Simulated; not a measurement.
# Cu$_{6}$Si (charge +1): single-point calculation

Cu$_{6}$Si, charge +1, multiplicity 2, computed with UKS PBE0-D4/def2-SVP.

The geometry comes from this level: PBE-D4/def2-SVP.

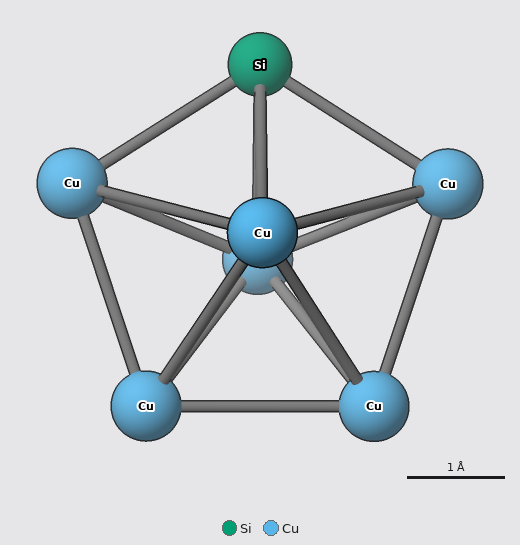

Figure 1. The structure (ball-and-stick view, seen on its broad side). Sticks mark near contacts. Bond lengths as drawn: Cu–Cu 2.37 to 2.48 Å and Cu–Si 2.32 to 2.34 Å.

Input file
```yaml
crystal:
  periodic: [false, false, false]
  atoms:
    - {symbol: Si, position_ang: [1.233976, -0.126226, 1.461198]}
    - {symbol: Cu, position_ang: [-0.402365, -0.649591, -1.883402]}
    - {symbol: Cu, position_ang: [-0.705425, -1.055275, 0.532584]}
    - {symbol: Cu, position_ang: [-1.725592, 0.866093, -0.635036]}
    - {symbol: Cu, position_ang: [1.525194, -1.292746, -0.517262]}
    - {symbol: Cu, position_ang: [0.732365, 1.052376, -0.500466]}
    - {symbol: Cu, position_ang: [-0.658152, 1.205359, 1.542395]}
basis:
  gaussian: {orbitals: def2-SVP, initial_orbitals: start.molden}
total_charge: 1
magnetization: {spin_polarized: true, initial_magnetization: 1}
hamiltonian: {xc: pbe0, dispersion: d4}
output: {orbitals: {seedname: orbitals}}
```

Machine: 4 threads of Intel Xeon @ 2.50GHz, 180 GiB of memory available, shared host.

Launched with:
```bash
dft run in.yaml --threads 4 --pin off --events-out ev --progress --plain --max-ram 6963MiB
```

What the program printed
```
Functional definition: PBE0
  name "PBE0"
  cite "Adamo & Barone, J. Chem. Phys. 110, 6158 (1999) doi:10.1063/1.478522"
  cite "Perdew, Burke & Ernzerhof, Phys. Rev. Lett. 77, 3865 (1996) doi:10.1103/PhysRevLett.77.3865"
  parent pbe
  parameter a = 0.25
  parameter kappa = 0.804
  parameter beta = 0.06672455060314922
  exchange = (1 - a)*pbe_x(kappa = kappa, mu = beta*pi^2/3) + a*exact_x
  correlation = pbe_c(beta = beta)
2242 factors; integrals over basis functions are off by at most 8.7e-4 eV
mean field evaluation 1: about -275635.1722 eV, gradient 8.6e0 eV
mean field evaluation 2: about -275635.7728 eV, gradient 1.0e0 eV
mean field evaluation 4: about -275636.0666 eV, gradient 3.7e-1 eV
mean field evaluation 8: about -275636.0679 eV, gradient 2.9e-5 eV
mean field evaluation 16: about -275635.6802 eV, gradient 4.3e0 eV
mean field evaluation 32: about -275636.0679 eV, gradient 6.5e-4 eV
mean field -275636.06789143 eV, -10129.4386621729 hartree, gradient 2.9e-5 eV, S^2 0.767381; 7 other end points of the search recorded, 0 dependent functions left out
reference -275636.06793737 eV, -10129.4386638613 hartree; 94, 93 occupied and 110, 111 virtual orbitals, 2242 factors
Total energy: -275636.56071878 eV, -10129.4567732439 hartree
```

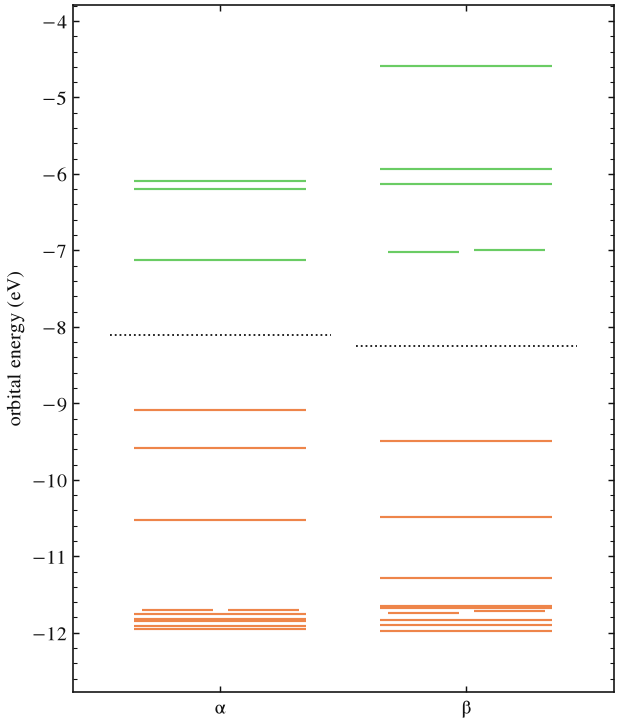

Figure 2. Orbital energies near the frontier for α and β spins; the dotted line parts filled from empty levels, and levels within 0.02 eV of each other stand side by side. α: highest filled −9.08 eV, lowest empty −7.12 eV, 1.96 eV apart; β: highest filled −9.49 eV, lowest empty −7.02 eV, 2.47 eV apart.

Summary

```json
{"quantity": "outcome", "value": "converged"}
{"quantity": "total energy", "value": "−275636.5607 eV"}
{"quantity": "mean-field energy", "value": "−275636.0679 eV"}
{"quantity": "dispersion energy", "value": "−0.4928 eV"}
{"quantity": "⟨S²⟩", "value": "0.767"}
{"quantity": "SCF solution under orbital rotations", "value": "stable"}
{"quantity": "HOMO (either spin)", "value": "−9.08 eV"}
{"quantity": "LUMO (either spin)", "value": "−7.12 eV"}
{"quantity": "wall time", "value": "1.8 min (CPU time 5.5 min)"}
{"quantity": "peak memory", "value": "1.6 GiB"}
```
